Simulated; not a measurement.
The structure in question:

```
C
1.0
     2.46729    0.00000    0.00000
    -1.23365    2.13674    0.00000
     0.00000    0.00000    7.80307
C
4
Direct
  0.00000 0.00000 0.25000
  0.00000 0.00000 0.75000
  0.33333 0.66667 0.25000
  0.66667 0.33333 0.75000
```

> Interpret the file: composition, symmetry and coordination.

The element is carbon. It belongs to space group P6_3/mmc (No. 194) and has a primitive hexagonal lattice. Structure type: graphite type. The cell holds four atoms. Around each C lie three C in a trigonal planar arrangement at 1.42 Å. The contacts within bonding distance build C layers parallel to (001).

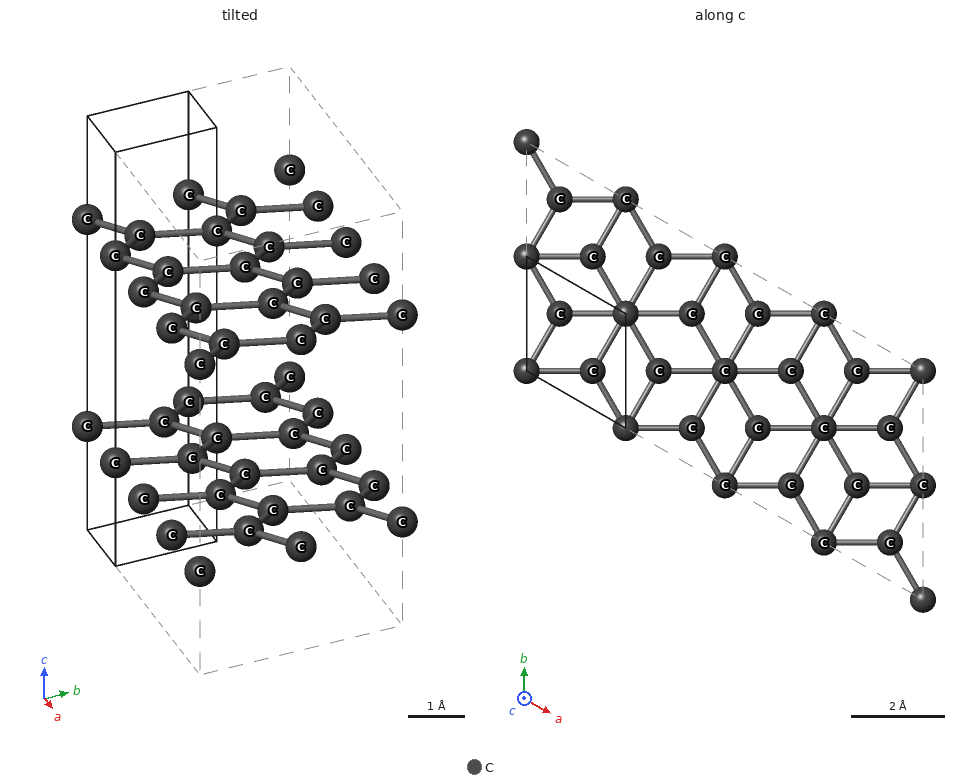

An orthographic ball-and-stick view of the structure, slightly off an axis and along the c axis. A block of 4×2×1 cells is shown, with one conventional unit cell in solid outline.

It derives from a structure listed in the Materials Project. Earlier steps of the study may have refined or changed the cell and positions. A calculation with the program used it as input.

Time and hardware: the run behind this (4 atoms in its input) needed 30 s of wall time on one thread (processor not recorded). The program was a development build.
